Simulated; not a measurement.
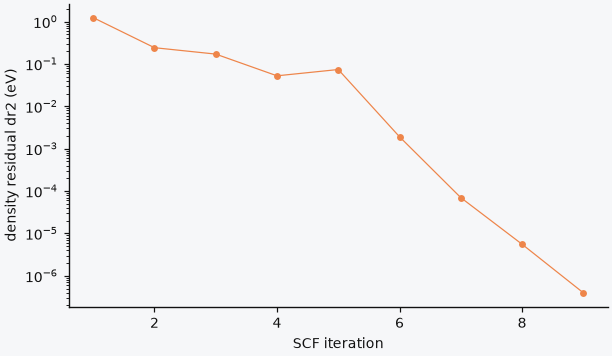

The plot shows the SCF iterations of a calculation: density residual dr2.

WS$_{2}$ (3 atoms in the cell), run with an electronic-structure code.

```
crystal:
  lattice:
    - [3.1835163552, 0.0, 0.0]
    - [-1.5917581776, 2.7570060369, 0.0]
    - [0.0, 0.0, 16.95057789]
  atoms:
    - { symbol: W, position: [0.3333333333, 0.6666666667, 0.0] }
    - { symbol: S, position: [0.77177262, 0.4102762314, 0.8991502342] }
    - { symbol: S, position: [0.6666666667, 0.3333333333, 0.09200051] }
basis:
  ecutwfc: 420
kpoints:
  mp_grid: { grid: [12, 12, 2] }
hamiltonian:
  xc: lda
  pseudopotentials: { kind: paw_fr }
scf:
  occupations: { method: gaussian, width: 0.05 }
output:
  forces: true
  eigenvalues: true
  stress: true
magnetization:
  noncollinear: true
  spin_orbit: true
```

Launched with:
```bash
dft run input.yaml --threads 1 --pin off --max-ram 2560MiB --backend cpu --events-out ev --progress --plain --runs-dir out
```

Question: Was self-consistency reached?

Answer: It did not finish: the time limit cut it off after 9 iterations. The residual is still falling at the last step (down to 4 × 10⁻⁷).

Question: Read the residual at the first and at the last step drawn.

Answer: It starts near 1 and ends near 4 × 10⁻⁷ eV.

Time and hardware: the run behind this (3 atoms in its input) was stopped at its time limit after 2.7 min of wall time on one thread of Intel Xeon at 2.7 GHz, with a peak memory of 1.4 GiB. The host was shared, so the time is rough. The program was a development build.
